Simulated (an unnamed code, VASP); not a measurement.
# MoSe2 in two plane-wave programs

Aim: how closely do two programs agree when they are given the same cell, functional and k mesh? The cell is taken from a series of runs on this material, whose earlier steps may have relaxed or scaled it; both programs get it as it stands.

Method: plane waves, with VASP 6.6.1 beside it; dielectric response at PBEsol, in the unnamed code.

## 1. Starting point

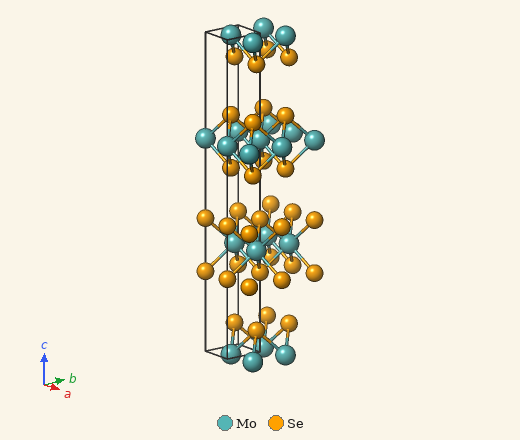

The starting structure, seen slightly off an axis (molybdenum teal, selenium orange). 2×2×1 cells are drawn. This picture shows the conventional cell, with its axes. Bonds to atoms that aren't drawn are left out. Some periodic images of atoms are drawn too.

Structure file:

```cif
data_structure
_symmetry_space_group_name_H-M 'P 1'
_symmetry_Int_Tables_number 1
_cell_length_a 6.7376
_cell_length_b 6.7376
_cell_length_c 6.7376
_cell_angle_alpha 28.281
_cell_angle_beta 28.281
_cell_angle_gamma 28.281
_cell_volume 60.67
loop_
_atom_site_label
_atom_site_type_symbol
_atom_site_fract_x
_atom_site_fract_y
_atom_site_fract_z
_atom_site_occupancy
Mo1 Mo 0.33330 0.33330 0.33330 1
Se2 Se 0.58330 0.58330 0.58330 1
Se3 Se 0.74963 0.74963 0.74963 1
```

## 2. The unnamed code: dielectric response, PBEsol

The unnamed code runs on its PAW soft_1 files.

The response to a field tests empty states and converges slowly with the mesh.

The input, input.yaml:

```yaml
crystal:
  lattice:
    - [1.6460009463, 0.9503190894, 6.464]
    - [-1.6460009463, 0.9503190894, 6.464]
    - [0.0, -1.9006381789, 6.464]
  atoms:
    - { symbol: Mo, position: [0.3333, 0.3333, 0.3333] }
    - { symbol: Se, position: [0.5833, 0.5833, 0.5833] }
    - { symbol: Se, position: [0.7496333333, 0.7496333333, 0.7496333333] }
kpoints:
  mp_grid: { grid: [8, 8, 8] }
scf:
  occupations: { method: fixed }
hamiltonian:
  xc: pbesol
  pseudopotentials: { kind: paw, paw: { folder: soft_1 }, xc_functional: pbe }
dielectric: {}
```

Run with:

```
> dft run input.yaml --threads 4 --pin off --max-ram 8192MiB --backend cpu --events-out ev --progress --plain --runs-dir out
```

Numbers of over 12 decimals in the logs are rounded to 6 here.

Output:

```text
Engine: dft, aarch64-unknown-linux-gnu
Pseudopotentials: kind: paw
Pseudopotential: Mo, paw, valence charge 14, recommended cutoff 420 eV (normal), soft_1/Mo.paw
Pseudopotential: Se, paw, valence charge 16, recommended cutoff 420 eV (normal), soft_1/Se.paw
Functional definition: PBEsol
  exchange = pbesol_x
  correlation = pbesol_c
Crystal: 3 atoms, lattice volume = 60.667 Å³
Basis set: ecut = 420 eV, 1209 PW (Γ), exchange–correlation on 96×96×96 points (8 copies of the dense FFT grid, shifted against one another)
Bands: 28, of which v1, the nominal top of the filled ones, is band 23 counted from 1 (22 counted from 0)
Symmetry: 6 space group operations
k-points: 150 of 512 (irreducible under 2 space group operations, time reversal used)
Non-local potential: Mo, projectors of the file, l = 0: 3, l = 1: 2, l = 2: 2, l = 3: 1
Non-local potential: Se, projectors of the file, l = 0: 2, l = 1: 2, l = 2: 3, l = 3: 1
PAW form: soft (Blöchl's): semilocal exchange-correlation on the pseudo side does not see the compensation charge
PAW frozen core: Mo, regenerated for the run's functional, and the local potential with it (the file was generated under x = pbe(κ = 0.804, μ = 0.219515), c = pbe(β = 0.066725))
PAW frozen core: Se, regenerated for the run's functional, and the local potential with it (the file was generated under x = pbe(κ = 0.804, μ = 0.219515), c = pbe(β = 0.066725))
PAW one-centre angular grid: Mo, 590 points (default); XC on 64 Gauss nodes
PAW one-centre angular grid: Se, 590 points (default); XC on 64 Gauss nodes
Initial density: superposition of atomic densities (chi_scale 0.1, normalization cell, long waves kept (reshape's long-wave potential 0.08 eV rms))
Initial wavefunctions: pseudopotential atomic-orbital guess
Functional: x = pbesol(κ = 0.804, μ = 0.123457), c = pbesol(β = 0.046)
SCF iter   1: F=—  HF=-15748.760663 eV  |F-HF|=—  |Δ(HF+E_count)|=         —  Δρ=4.32e-2  dr2=2.50e0  ethr=3.10e-3  ⟨swp⟩=4.6  Hψ=14590  notcnv=0  defer=401
preconditioner: auto → Resta (q_TF=auto, 2.605 Å⁻¹)  ε∞=6.2  [insulator: Δε(μ)=0.617 eV  Ē_g=8.906 eV  n_scr=22 (ndim 8)  ℏωp=20.2 eV  f_vac=0.028  ε∞_Penn≈6.2]
SCF iter   2: F=—  HF=-15748.263056 eV  |F-HF|=—  |Δ(HF+E_count)|=   4.98e-1  Δρ=2.58e-2  dr2=7.16e-1  ethr=3.10e-3  ⟨swp⟩=2.0  Hψ=5810  notcnv=0  defer=345
SCF iter   3: F=—  HF=-15748.065205 eV  |F-HF|=—  |Δ(HF+E_count)|=   1.98e-1  Δρ=8.51e-3  dr2=1.13e-1  ethr=1.56e-3  ⟨swp⟩=2.0  Hψ=5596  notcnv=0  defer=276
SCF iter   4: F=—  HF=-15748.050690 eV  |F-HF|=—  |Δ(HF+E_count)|=   1.45e-2  Δρ=3.16e-3  dr2=8.48e-3  ethr=2.45e-4  ⟨swp⟩=2.0  Hψ=5208  notcnv=0  defer=446
SCF iter   5: F=—  HF=-15748.050513 eV  |F-HF|=—  |Δ(HF+E_count)|=   1.77e-4  Δρ=7.50e-4  dr2=8.79e-4  ethr=1.84e-5  ⟨swp⟩=2.3  Hψ=6772  notcnv=0  defer=450
SCF iter   6: F=—  HF=-15748.050753 eV  |F-HF|=—  |Δ(HF+E_count)|=   2.41e-4  Δρ=2.35e-4  dr2=4.42e-5  ethr=1.91e-6  ⟨swp⟩=2.0  Hψ=5790  notcnv=0  defer=450
SCF iter   7: F=—  HF=-15748.050783 eV  |F-HF|=—  |Δ(HF+E_count)|=   2.99e-5  Δρ=8.31e-5  dr2=4.58e-6  ethr=9.60e-8  ⟨swp⟩=2.0  Hψ=7368  notcnv=0  defer=153
SCF iter   8: F=—  HF=-15748.050741 eV  |F-HF|=—  |Δ(HF+E_count)|=   4.22e-5  Δρ=4.06e-5  dr2=8.87e-7  ethr=9.95e-9  ⟨swp⟩=2.0  Hψ=7357  notcnv=0  defer=150
SCF iter   9: F=—  HF=-15748.050742 eV  |F-HF|=—  |Δ(HF+E_count)|=   1.59e-6  Δρ=1.04e-5  dr2=7.52e-8  ethr=1.93e-9  ⟨swp⟩=2.0  Hψ=7346  notcnv=0  defer=150
SCF iter  10: F=—  HF=-15748.050743 eV  |F-HF|=—  |Δ(HF+E_count)|=   7.35e-8  Δρ=4.23e-6  dr2=1.16e-8  ethr=1.64e-10  ⟨swp⟩=2.0  Hψ=7154  notcnv=0  defer=150
SCF iter  11: F=—  HF=-15748.050743 eV  |F-HF|=—  |Δ(HF+E_count)|=   2.39e-9  Δρ=1.82e-6  dr2=1.76e-9  ethr=2.51e-11  ⟨swp⟩=2.0  Hψ=7233  notcnv=0  defer=150
SCF iter  12: F=—  HF=-15748.050743 eV  |F-HF|=—  |Δ(HF+E_count)|=   1.74e-9  Δρ=4.97e-7  dr2=2.88e-10  ethr=3.82e-12  ⟨swp⟩=2.0  Hψ=7321  notcnv=0  defer=150
SCF iter  13: F=—  HF=-15748.050743 eV  |F-HF|=—  |Δ(HF+E_count)|=  8.19e-11  Δρ=4.13e-7  dr2=2.38e-10  ethr=1.00e-12  ⟨swp⟩=9.4  Hψ=13827  notcnv=0
SCF iter  14: F=-15748.050743 eV  HF=-15748.050743 eV  |F-HF|=3.27e-11  |Δ(HF+E_count)|=  2.00e-11  Δρ=1.86e-7  dr2=3.96e-11  ethr=1.00e-12  ⟨swp⟩=1.0  Hψ=8851  notcnv=0
SCF 1 converged in 14 iterations: F = -15748.050743 eV  dr2 = 3.96e-11
  greatest PAW one-centre occupation: 1.000 electrons in one spin orbital (limit 2), on the Se atom at site 2 (counted from 0), in its partial waves of l = 2
NSCF: frozen V_eff on 5 k-points
DFPT response loops at Γ: preconditioner auto → Resta (q_TF=auto, 2.605 Å⁻¹)  ε∞=7.9 (no band partly filled); β = 1.00, the filter's whole step (`scf.mixing.beta` (0.50) is not read by the response loops at its default; to damp them type it under 1.00, their step now; it binds the ground state too); Broyden in place of MSR1
── the response to a field inside a basis, on 8×8×8 k-points: an SCF that follows is theirs, and a resumed run solves both again ──
Bands: 24, of which v1, the nominal top of the filled ones, is band 23 counted from 1 (22 counted from 0)
k-points: 60 of 512 (time reversal used)
Initial density: handed on by an earlier stage of this run
Initial wavefunctions: pseudopotential atomic-orbital guess (no wavefunctions were taken with the density)
Eigensolver: Dense (60 Hₖ)
SCF iter   1: F=—  HF=-15748.041190 eV  |F-HF|=—  |Δ(HF+E_count)|=         —  Δρ=1.59e-4  dr2=3.33e-6  ethr=1.00e-1
preconditioner: auto → Resta (q_TF=auto, 2.605 Å⁻¹)  ε∞=9.3  [insulator: Δε(μ)=0.953 eV  Ē_g=7.009 eV  n_scr=22 (ndim 8)  ℏωp=20.2 eV  f_vac=0.058  ε∞_Penn≈9.3]
SCF iter   2: F=—  HF=-15748.041192 eV  |F-HF|=—  |Δ(HF+E_count)|=   1.54e-6  Δρ=9.03e-5  dr2=1.28e-6  ethr=7.25e-9
SCF iter   3: F=—  HF=-15748.041193 eV  |F-HF|=—  |Δ(HF+E_count)|=   8.08e-7  Δρ=2.36e-5  dr2=2.56e-7  ethr=2.78e-9
SCF iter   4: F=-15748.041193 eV  HF=-15748.041193 eV  |F-HF|=1.25e-8  |Δ(HF+E_count)|=   1.76e-8  Δρ=5.90e-6  dr2=2.68e-8  ethr=5.56e-10
SCF 1 converged in 4 iterations: F = -15748.041193 eV  dr2 = 2.68e-8
DFPT response loops at Γ: mixed as the last ones told, above
SCF converged after 14 iterations
Free energy (F): -15748.050743 eV
Harris-Foulkes:  -15748.050743 eV  (|F-HF|=3.27e-11)
Internal energy: -15748.050743 eV  (E = F + TS)
E sigma→0 (E₀):  -15748.050743 eV
Fermi energy:    12.051857 eV
--- Per-component energies (eV) ---
  E_band       = -839.514292
  E_kinetic    = 646.949297
  E_local      = -6538.334645  (includes V_loc(G=0)·N_el)
  E_nonlocal   = -554.733374
  E_hartree    = 3273.868486
  E_xc         = -345.827426
  E_vxc        = -401.826839  (∫ρ·V_xc dr)
  E_paw        = -7327.019696  (= ΣΔE_a)
  E_vpaw       = -539.304740  (= ΣTr[D̂ρ^β])
  E_aug_tail   = -0.000709  (compensation charges beyond the density's cutoff)
  E_ewald      = -4905.178879
  E_core_change = 2.226204  (= ΣΔE_core)
  E_smearing   = -0.000000  (= −TS)
  E_closure    = 0.000000  (closes the sum)
  Σ components = -15748.050743   (vs F -15748.050743, Δ=0.00e0)
--- Band table (eV; the first three rows and the last of 150) ---
  k-point 0: bands = [... 19 lower, 10.1743, 10.1743, 10.9359, 11.1573, 14.4078, 14.4078, 14.8888, 14.8888, ... 1 higher]
  k-point 1: bands = [... 19 lower, 9.4303, 9.8348, 10.9116, 11.3612, 13.9657, 14.1438, 14.5639, 14.7353, ... 1 higher]
  k-point 2: bands = [... 19 lower, 9.1875, 9.9196, 10.6197, 10.7430, 13.2277, 13.9787, 14.6569, 15.2401, ... 1 higher]
  k-point 149: bands = [... 19 lower, 9.0992, 10.2000, 10.2000, 12.0519, 14.5133, 14.5133, 14.7510, 14.7510, ... 1 higher]
--- Dielectric response (ions clamped): 3 representative field directions + reference, inside a basis on a mesh of 512 k-points (Σ response iterations 21) ---
  ε∞ (high-frequency dielectric tensor):
       16.539612     0.000000    -0.000000
        0.000000    16.539612     0.000000
        0.000000     0.000000     7.420286
  Born effective charges Z* (e; rows j = field, columns β = displacement):
    site 0:
        -1.87017    0.00000    0.00000
         0.00000   -1.87017   -0.00000
         0.00000   -0.00000   -1.13891
    site 1:
         0.94384    0.00000    0.00000
         0.00000    0.94384    0.00000
        -0.00000    0.00000    0.60992
    site 2:
         0.92633    0.00000    0.00000
         0.00000    0.92633    0.00000
         0.00000    0.00000    0.52899
  Z* charge neutrality: 1.092e-2 e pre-enforcement
  solved inside a basis spanned on kpoints, on 8×8×8 k-points, its susceptibility summed on 14×14×14: ε∞ is read to err by 6.3e-2, Z* by 2.2e-2 e (field_mesh: kpoints solves on kpoints); Z* is corrected for what the basis lacks
```

Run time: 78 s. Hardware: 4 threads of Arm Neoverse V2, shared host; peak memory 1.3 GiB.

In the SCF lines HF is the Harris–Foulkes energy and dr2 the Hartree energy of the density residual, in eV; the loop may stop once dr2 is under the threshold and the program's other checks hold. Hψ counts applications of the Hamiltonian.

(Continued in part 2 of 2.)

[Lines on the potential files, build, host, timing and source positions are cut from VASP's logs without a mark.]

[Logs are printed without paths, hosts, clocks, repeated set-up lines and the standing remarks that a program may print on its own settings, such as how far it seeks lower states.]

[Hosts, paths, dates, database ids (printed as entryN), source tags and the programs' standing remarks are cut or masked in the printed files.]
